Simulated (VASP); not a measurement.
# Ti: crystal structure

Titanium (Ti) (space group P6₃/mmc, No. 194); a = 2.895 Å and c = 4.582 Å. The picture shows the structure after relaxing cell and atoms with PBEsol in VASP.

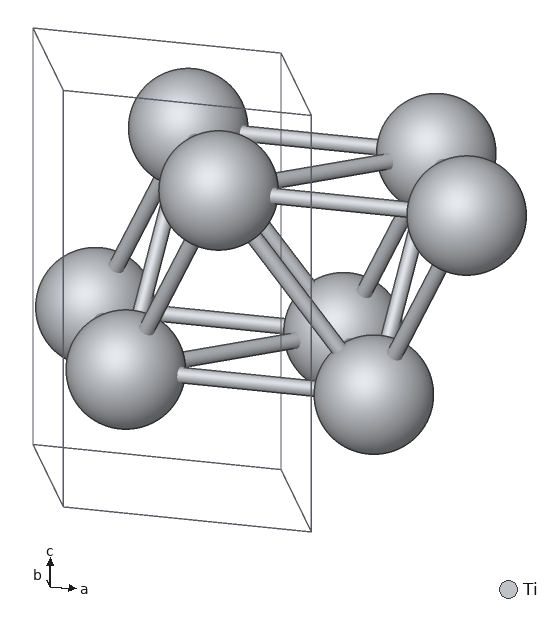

Thin lines mark the conventional cell.

Around each Ti lie twelve Ti, at the corners of an anticuboctahedron, 2.84–2.90 Å away.

The conventional cell holds 2 formula units in 33.3 Å³, which makes a density of 4.78 g/cm³.

Cost of the run (VASP, cell relaxation, PBEsol, Ti, 2 atoms, k-mesh 18×18×10, cutoff 450 eV): 83 s of wall time on 2 MPI ranks of Intel Xeon Platinum 8259CL at 2.50GHz (Skylake/Cascade Lake), shared host.
